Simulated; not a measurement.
# Dielectric function of Cu₂O

Cuprite (Cu₂O), cubic, space group Pn3̄m (No. 224), with a = 4.260 Å. The program computed the response with LDA, from independent transitions between the bands, on a mesh of 6 × 6 × 6 k-points with the bands interpolated in between, with Gaussian lines of 0.17 eV full width.

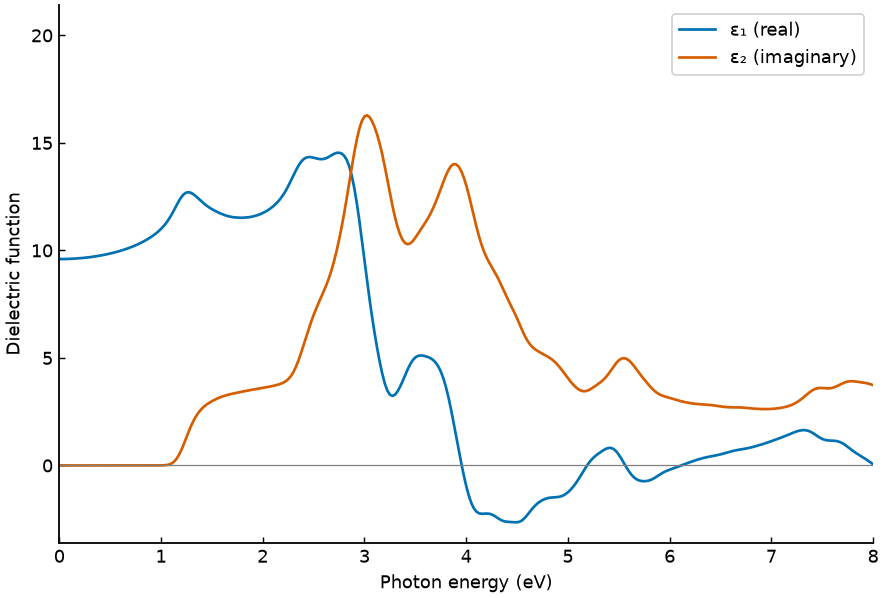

With the ions held still, the dielectric constant at zero frequency is 9.60; its root, 3.10, is the refractive index between the lattice vibrations and the gap. ε₂ is largest at 3.0 eV, where it reaches 16.3, with further clear peaks at 3.9 and 5.5 eV. ε₁ first turns negative at 4.0 eV. The smallest vertical gap is 0.54 eV, yet ε₂ stays very small up to about 1.1 eV: the transitions in between are weak.

Excitons are missing, so measured absorption is stronger near its onset. Local fields are left out too. Since LDA tends to underestimate gaps, a measured spectrum probably starts at higher energy, and what the run absorbs below the true gap is an error of the functional.

Run time: 27 s on 4 threads of Arm Neoverse V1, shared host (SCF, optical response and bands, LDA, Cu2O, 6 atoms, k-mesh 5×5×5, cutoff 420 eV, dense mesh 6×6×6).
